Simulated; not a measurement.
# SiH₄ (singlet): B97M-V, PBE0, B3LYP over a scan of the distance H1–H2 along a hydrogen transfer, cc-pVTZ, part 2 of 3

Gaussian basis; cc-pVTZ, all electrons in the functionals.

## Step 11: PBE0, 0.693 Å

in.yaml reads:

```yaml
crystal:
  periodic: [false, false, false]
  atoms:
    - {symbol: H, position_ang: [-2.418253, 0.054876, 0.000000]}
    - {symbol: H, position_ang: [-1.725253, 0.054876, 0.000000]}
    - {symbol: Si, position_ang: [0.097747, 0.054876, 0.000000]}
    - {symbol: H, position_ang: [0.709927, -0.819409, 1.090012]}
    - {symbol: H, position_ang: [0.709927, -0.819409, -1.090012]}
basis:
  gaussian: {orbitals: cc-pVTZ}
magnetization: {spin_polarized: true, initial_magnetization: 0}
hamiltonian: {xc: {name: PBE0}}
output: {orbitals: {seedname: orbitals}}
```

Run with:

```console
$ dft run in.yaml --threads 1 --pin off --events-out ev --progress --plain --max-ram 2393MiB
```

What it wrote, cut to the lines that bear on the results:

```text
Functional definition: PBE0
  name "PBE0"
  cite "Adamo & Barone, J. Chem. Phys. 110, 6158 (1999) doi:10.1063/1.478522"
  cite "Perdew, Burke & Ernzerhof, Phys. Rev. Lett. 77, 3865 (1996) doi:10.1103/PhysRevLett.77.3865"
  parent pbe
[...]
524 factors; their error is unknown
[...]
mean field -7935.88630432 eV, -291.6384425469 hartree, gradient 1.6e-6 eV, S^2 0.000000; 1 other end points of the search recorded, 0 dependent functions left out
reference -7935.88632825 eV, -291.6384434263 hartree; 9, 9 occupied and 81, 81 virtual orbitals, 524 factors
Total energy: -7935.88632825 eV, -291.6384434263 hartree
```

It took 5.5 s on 1 thread of Arm Neoverse N1, shared host.

From the report: ⟨S²⟩ of the determinant 0.000 (pure singlet: 0.00).

## Step 12: PBE0, 0.745 Å

in.yaml reads:

```yaml
crystal:
  periodic: [false, false, false]
  atoms:
    - {symbol: H, position_ang: [-2.419885, 0.054876, 0.000000]}
    - {symbol: H, position_ang: [-1.674885, 0.054876, 0.000000]}
    - {symbol: Si, position_ang: [0.096115, 0.054876, 0.000000]}
    - {symbol: H, position_ang: [0.708296, -0.819409, 1.090012]}
    - {symbol: H, position_ang: [0.708296, -0.819409, -1.090012]}
basis:
  gaussian: {orbitals: cc-pVTZ}
magnetization: {spin_polarized: true, initial_magnetization: 0}
hamiltonian: {xc: {name: PBE0}}
output: {orbitals: {seedname: orbitals}}
```

The command is unchanged.

What it wrote, cut to the lines that bear on the results:

```text
Functional definition: PBE0
  name "PBE0"
  cite "Adamo & Barone, J. Chem. Phys. 110, 6158 (1999) doi:10.1063/1.478522"
  cite "Perdew, Burke & Ernzerhof, Phys. Rev. Lett. 77, 3865 (1996) doi:10.1103/PhysRevLett.77.3865"
  parent pbe
[...]
524 factors; their error is unknown
[...]
mean field -7935.93808766 eV, -291.6403455493 hartree, gradient 2.0e-6 eV, S^2 0.000000; 1 other end points of the search recorded, 0 dependent functions left out
reference -7935.93811161 eV, -291.6403464298 hartree; 9, 9 occupied and 81, 81 virtual orbitals, 524 factors
Total energy: -7935.93811161 eV, -291.6403464298 hartree
```

Run time: 5.5 s. Hardware: 1 thread of Arm Neoverse N1, shared host.

From the report: ⟨S²⟩ of the determinant 0.000 (pure singlet: 0.00).

Orbitals, density, ELF and potential are computed afterwards from the orbital file.

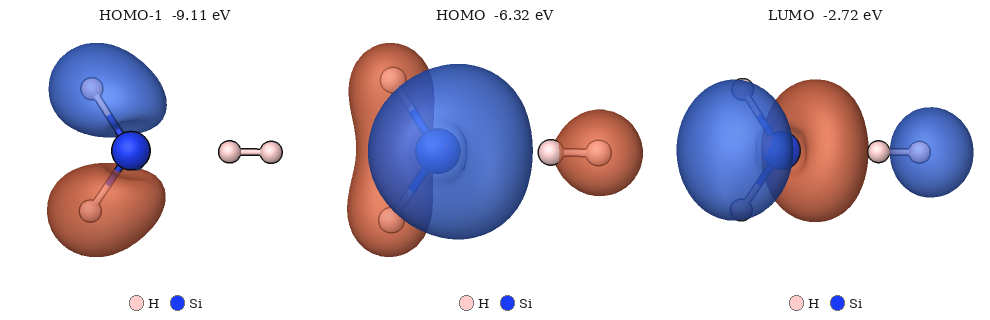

Frontier orbitals at PBE0/cc-pVTZ (alpha spin); each surface holds 70 % of the orbital's density, blue and red mark the sign.

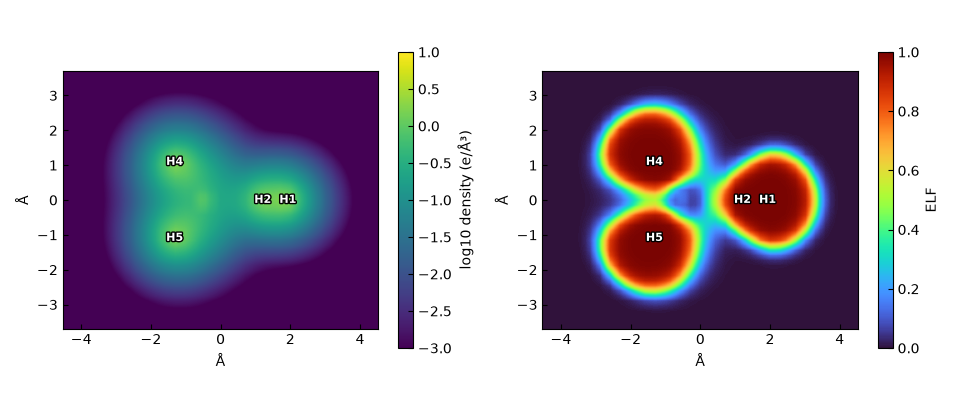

Density (left) and ELF (right) in a plane through or near 4 of the atoms.

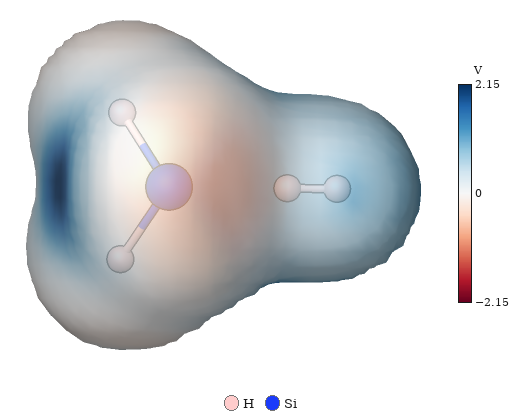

Electrostatic potential on the surface of density 0.002 e/bohr³; red is low, blue high. It runs from -0.68 V near Si3 to 2.15 V near H2.

## Step 13: PBE0, 0.792 Å

in.yaml reads:

```yaml
crystal:
  periodic: [false, false, false]
  atoms:
    - {symbol: H, position_ang: [-2.421360, 0.054876, 0.000000]}
    - {symbol: H, position_ang: [-1.629360, 0.054876, 0.000000]}
    - {symbol: Si, position_ang: [0.094640, 0.054876, 0.000000]}
    - {symbol: H, position_ang: [0.706821, -0.819409, 1.090012]}
    - {symbol: H, position_ang: [0.706820, -0.819409, -1.090012]}
basis:
  gaussian: {orbitals: cc-pVTZ}
magnetization: {spin_polarized: true, initial_magnetization: 0}
hamiltonian: {xc: {name: PBE0}}
output: {forces: true, orbitals: {seedname: orbitals}}
```

Launched as before.

What it wrote, cut to the lines that bear on the results:

```text
Functional definition: PBE0
  name "PBE0"
  cite "Adamo & Barone, J. Chem. Phys. 110, 6158 (1999) doi:10.1063/1.478522"
  cite "Perdew, Burke & Ernzerhof, Phys. Rev. Lett. 77, 3865 (1996) doi:10.1103/PhysRevLett.77.3865"
  parent pbe
[...]
524 factors; their error is unknown
[...]
mean field -7935.90428570 eV, -291.6391033504 hartree, gradient 2.7e-6 eV, S^2 0.000000; 1 other end points of the search recorded, 0 dependent functions left out
[...]
Atom 1 at    -1.629360     0.054876     0.000000 Å, force    -1.369706     0.300362     0.000000 eV/Å
Atom 2 at     0.094640     0.054876     0.000000 Å, force     2.389173     0.727150     0.000000 eV/Å
Atom 3 at     0.706821    -0.819409     1.090012 Å, force    -0.402582    -0.217931     0.094523 eV/Å
Atom 4 at     0.706820    -0.819409    -1.090012 Å, force    -0.402582    -0.217931    -0.094523 eV/Å
Dipole moment:    -0.175977    -0.032660    -0.000000 e Å
```

Wall time 6 s (1 thread of Arm Neoverse N1, shared host).

From the report: ⟨S²⟩ of the determinant 0.000 (pure singlet: 0.00).

From 0.745 Å: +3.3 kJ/mol.

## Step 14: PBE0, 0.840 Å

in.yaml reads:

```yaml
crystal:
  periodic: [false, false, false]
  atoms:
    - {symbol: H, position_ang: [-2.422866, 0.054876, 0.000000]}
    - {symbol: H, position_ang: [-1.582866, 0.054876, 0.000000]}
    - {symbol: Si, position_ang: [0.093134, 0.054876, 0.000000]}
    - {symbol: H, position_ang: [0.705314, -0.819409, 1.090012]}
    - {symbol: H, position_ang: [0.705314, -0.819409, -1.090012]}
basis:
  gaussian: {orbitals: cc-pVTZ}
magnetization: {spin_polarized: true, initial_magnetization: 0}
hamiltonian: {xc: {name: PBE0}}
output: {orbitals: {seedname: orbitals}}
```

Same command.

What it wrote, cut to the lines that bear on the results:

```text
Functional definition: PBE0
  name "PBE0"
  cite "Adamo & Barone, J. Chem. Phys. 110, 6158 (1999) doi:10.1063/1.478522"
  cite "Perdew, Burke & Ernzerhof, Phys. Rev. Lett. 77, 3865 (1996) doi:10.1103/PhysRevLett.77.3865"
  parent pbe
[...]
524 factors; their error is unknown
[...]
mean field -7935.81255283 eV, -291.6357322294 hartree, gradient 9.0e-6 eV, S^2 0.006803; 3 other end points of the search recorded, 0 dependent functions left out
reference -7935.81257627 eV, -291.6357330908 hartree; 9, 9 occupied and 81, 81 virtual orbitals, 524 factors
Total energy: -7935.81257627 eV, -291.6357330908 hartree
```

Run time: 9 s. Hardware: 1 thread of Arm Neoverse N1, shared host.

From the report: ⟨S²⟩ of the determinant 0.007 (pure singlet: 0.00).

From 0.745 Å: +12.1 kJ/mol.

## Step 15: PBE0, 0.887 Å

in.yaml reads:

```yaml
crystal:
  periodic: [false, false, false]
  atoms:
    - {symbol: H, position_ang: [-2.424341, 0.054876, 0.000000]}
    - {symbol: H, position_ang: [-1.537341, 0.054876, 0.000000]}
    - {symbol: Si, position_ang: [0.091659, 0.054876, 0.000000]}
    - {symbol: H, position_ang: [0.703839, -0.819409, 1.090012]}
    - {symbol: H, position_ang: [0.703839, -0.819409, -1.090012]}
basis:
  gaussian: {orbitals: cc-pVTZ}
magnetization: {spin_polarized: true, initial_magnetization: 0}
hamiltonian: {xc: {name: PBE0}}
output: {forces: true, orbitals: {seedname: orbitals}}
```

Same command.

What it wrote, cut to the lines that bear on the results:

```text
Functional definition: PBE0
  name "PBE0"
  cite "Adamo & Barone, J. Chem. Phys. 110, 6158 (1999) doi:10.1063/1.478522"
  cite "Perdew, Burke & Ernzerhof, Phys. Rev. Lett. 77, 3865 (1996) doi:10.1103/PhysRevLett.77.3865"
  parent pbe
[...]
524 factors; their error is unknown
[...]
mean field -7935.68598668 eV, -291.6310810092 hartree, gradient 4.1e-6 eV, S^2 0.123967; 3 other end points of the search recorded, 0 dependent functions left out
[...]
Atom 1 at    -1.537341     0.054876     0.000000 Å, force    -2.942005     0.437928     0.000000 eV/Å
Atom 2 at     0.091659     0.054876     0.000000 Å, force     2.769534     0.388799     0.000000 eV/Å
Atom 3 at     0.703839    -0.819409     1.090012 Å, force    -0.436824    -0.096357     0.110209 eV/Å
Atom 4 at     0.703839    -0.819409    -1.090012 Å, force    -0.436824    -0.096357    -0.110209 eV/Å
Dipole moment:    -0.143976    -0.007038    -0.000000 e Å
```

Run time: 8.5 s. Hardware: 1 thread of Arm Neoverse N1, shared host.

From the report: ⟨S²⟩ of the determinant 0.124 (pure singlet: 0.00).

From 0.745 Å: +24.3 kJ/mol.

The fields below are evaluated on a grid from the run's orbitals.

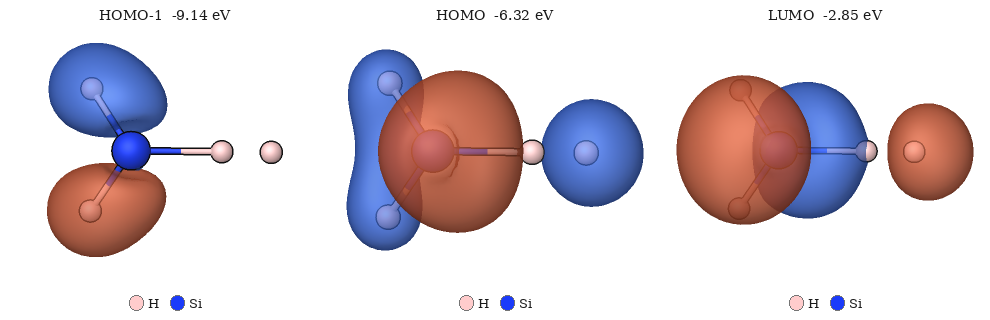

Frontier orbitals at PBE0/cc-pVTZ (alpha spin); each surface holds 70 % of the orbital's density, blue and red mark the sign.

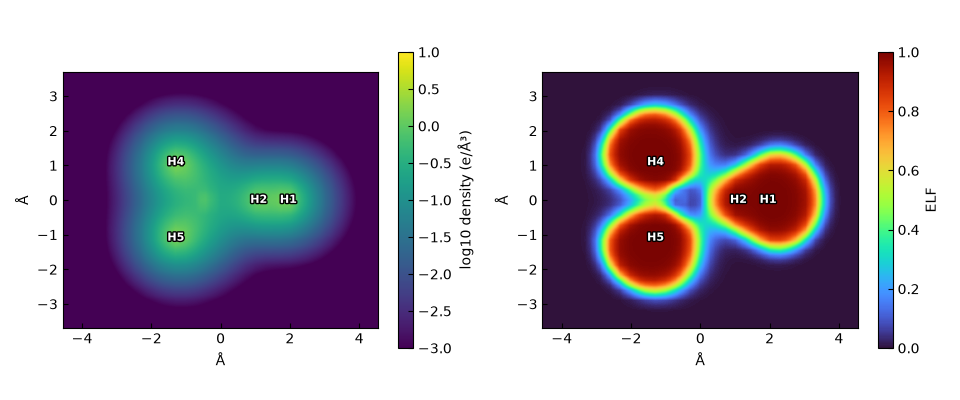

Density (left) and ELF (right) in a plane through or near 4 of the atoms.

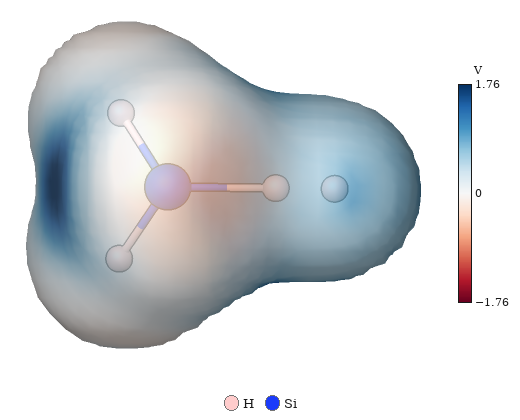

Electrostatic potential on the surface of density 0.002 e/bohr³; red is low, blue high. It runs from -0.49 V near Si3 to 1.76 V near H2.

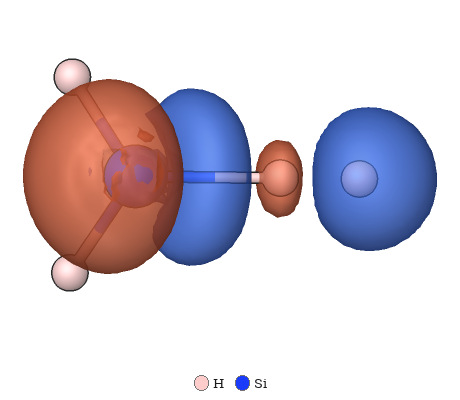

Spin density at ±0.02 e/Å³ (alpha excess blue, beta excess red).

## Step 16: PBE0, 0.934 Å

in.yaml reads:

```yaml
crystal:
  periodic: [false, false, false]
  atoms:
    - {symbol: H, position_ang: [-2.425816, 0.054876, 0.000000]}
    - {symbol: H, position_ang: [-1.491816, 0.054876, 0.000000]}
    - {symbol: Si, position_ang: [0.090184, 0.054876, 0.000000]}
    - {symbol: H, position_ang: [0.702364, -0.819409, 1.090012]}
    - {symbol: H, position_ang: [0.702364, -0.819409, -1.090012]}
basis:
  gaussian: {orbitals: cc-pVTZ}
magnetization: {spin_polarized: true, initial_magnetization: 0}
hamiltonian: {xc: {name: PBE0}}
output: {orbitals: {seedname: orbitals}}
```

Launched as before.

What it wrote, cut to the lines that bear on the results:

```text
Functional definition: PBE0
  name "PBE0"
  cite "Adamo & Barone, J. Chem. Phys. 110, 6158 (1999) doi:10.1063/1.478522"
  cite "Perdew, Burke & Ernzerhof, Phys. Rev. Lett. 77, 3865 (1996) doi:10.1103/PhysRevLett.77.3865"
  parent pbe
[...]
524 factors; their error is unknown
[...]
mean field -7935.54008276 eV, -291.6257191393 hartree, gradient 2.0e-5 eV, S^2 0.250616; 3 other end points of the search recorded, 0 dependent functions left out
reference -7935.54010605 eV, -291.6257199951 hartree; 9, 9 occupied and 81, 81 virtual orbitals, 524 factors
Total energy: -7935.54010605 eV, -291.6257199951 hartree
```

Run time: 7.5 s. Hardware: 1 thread of Arm Neoverse N1, shared host.

From the report: ⟨S²⟩ of the determinant 0.251 (pure singlet: 0.00).

From 0.745 Å: +38.4 kJ/mol.

## Step 17: PBE0, 0.981 Å

in.yaml reads:

```yaml
crystal:
  periodic: [false, false, false]
  atoms:
    - {symbol: H, position_ang: [-2.427291, 0.054876, 0.000000]}
    - {symbol: H, position_ang: [-1.446291, 0.054876, 0.000000]}
    - {symbol: Si, position_ang: [0.088709, 0.054876, 0.000000]}
    - {symbol: H, position_ang: [0.700889, -0.819409, 1.090012]}
    - {symbol: H, position_ang: [0.700889, -0.819409, -1.090012]}
basis:
  gaussian: {orbitals: cc-pVTZ}
magnetization: {spin_polarized: true, initial_magnetization: 0}
hamiltonian: {xc: {name: PBE0}}
output: {orbitals: {seedname: orbitals}}
```

The command is unchanged.

What it wrote, cut to the lines that bear on the results:

```text
Functional definition: PBE0
  name "PBE0"
  cite "Adamo & Barone, J. Chem. Phys. 110, 6158 (1999) doi:10.1063/1.478522"
  cite "Perdew, Burke & Ernzerhof, Phys. Rev. Lett. 77, 3865 (1996) doi:10.1103/PhysRevLett.77.3865"
  parent pbe
[...]
524 factors; their error is unknown
[...]
mean field -7935.38434843 eV, -291.6199960082 hartree, gradient 7.0e-6 eV, S^2 0.376200; 3 other end points of the search recorded, 0 dependent functions left out
reference -7935.38437177 eV, -291.6199968657 hartree; 9, 9 occupied and 81, 81 virtual orbitals, 524 factors
Total energy: -7935.38437177 eV, -291.6199968657 hartree
```

It took 6.5 s on 1 thread of Arm Neoverse N1, shared host.

From the report: ⟨S²⟩ of the determinant 0.376 (pure singlet: 0.00).

From 0.745 Å: +53.4 kJ/mol.

## Step 18: PBE0, 1.029 Å

in.yaml reads:

```yaml
crystal:
  periodic: [false, false, false]
  atoms:
    - {symbol: H, position_ang: [-2.428798, 0.054876, 0.000000]}
    - {symbol: H, position_ang: [-1.399798, 0.054876, 0.000000]}
    - {symbol: Si, position_ang: [0.087202, 0.054876, 0.000000]}
    - {symbol: H, position_ang: [0.699383, -0.819409, 1.090012]}
    - {symbol: H, position_ang: [0.699383, -0.819409, -1.090012]}
basis:
  gaussian: {orbitals: cc-pVTZ}
magnetization: {spin_polarized: true, initial_magnetization: 0}
hamiltonian: {xc: {name: PBE0}}
output: {forces: true, orbitals: {seedname: orbitals}}
```

Same command.

What it wrote, cut to the lines that bear on the results:

```text
Functional definition: PBE0
  name "PBE0"
  cite "Adamo & Barone, J. Chem. Phys. 110, 6158 (1999) doi:10.1063/1.478522"
  cite "Perdew, Burke & Ernzerhof, Phys. Rev. Lett. 77, 3865 (1996) doi:10.1103/PhysRevLett.77.3865"
  parent pbe
[...]
524 factors; their error is unknown
[...]
mean field -7935.21877295 eV, -291.6139112215 hartree, gradient 6.1e-6 eV, S^2 0.494091; 4 other end points of the search recorded, 0 dependent functions left out
[...]
Atom 1 at    -1.399798     0.054876     0.000000 Å, force    -3.527650     0.549281     0.000000 eV/Å
Atom 2 at     0.087202     0.054876     0.000000 Å, force     3.650153    -0.413534    -0.000000 eV/Å
Atom 3 at     0.699383    -0.819409     1.090012 Å, force    -0.460557     0.204681     0.149597 eV/Å
Atom 4 at     0.699383    -0.819409    -1.090012 Å, force    -0.460557     0.204681    -0.149597 eV/Å
Dipole moment:    -0.061054     0.042572     0.000000 e Å
```

Wall time 7.5 s (1 thread of Arm Neoverse N1, shared host).

From the report: ⟨S²⟩ of the determinant 0.494 (pure singlet: 0.00).

From 0.745 Å: +69.4 kJ/mol.

[end of part 2 of 3]
